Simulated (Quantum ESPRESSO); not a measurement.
# Energy of MnPt against its magnetic moment

MnPt, tetragonal, space group P4/mmm (No. 123), with a = 2.830 Å and c = 3.660 Å. The total spin moment was held at a series of values (the cell holds 2 atoms), computed with LDA in Quantum ESPRESSO (a plane-wave cutoff of 544 eV and 10 × 10 × 10 k-points). The second plot shows the slope dE/dM, which is the magnetic field needed to hold each moment (1 meV/μB is 17.3 T). Energies count from the state without a moment.

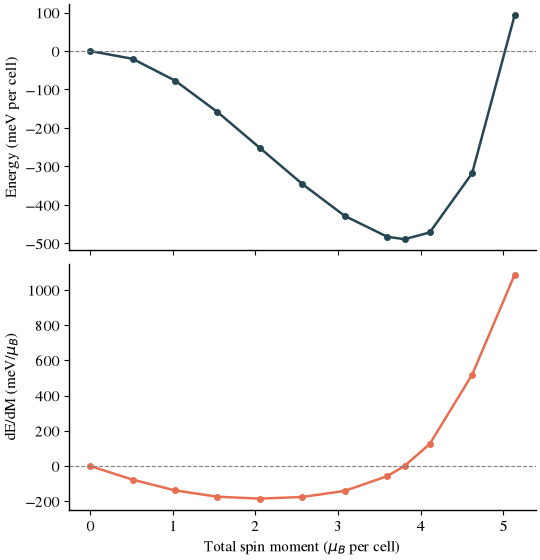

The curve falls from the start: without spin the crystal is unstable towards a moment, as by Stoner's criterion. A run with a free moment settles at 3.80 μB per cell, where the slope vanishes. The lowest point of the curve is 489 meV below the state without spin. Holding 5.13 μB would take about 19000 T, far more than any laboratory magnet gives. Only uniform moments are compared here, while the real crystal is an antiferromagnet below about 970 K (arXiv:2003.11569).

Wall times in the study that this comes from, which may hold more runs than are used here (Quantum ESPRESSO's pw.x, SCF, LDA, spin-polarised, MnPt, 2 atoms, k-mesh 10×10×10, cutoff 544.2 eV): 12 runs, 43 to 50 s each, on 2 MPI ranks of Arm Neoverse V1, shared host.

[This study's Quantum ESPRESSO runs used version 7.5.]
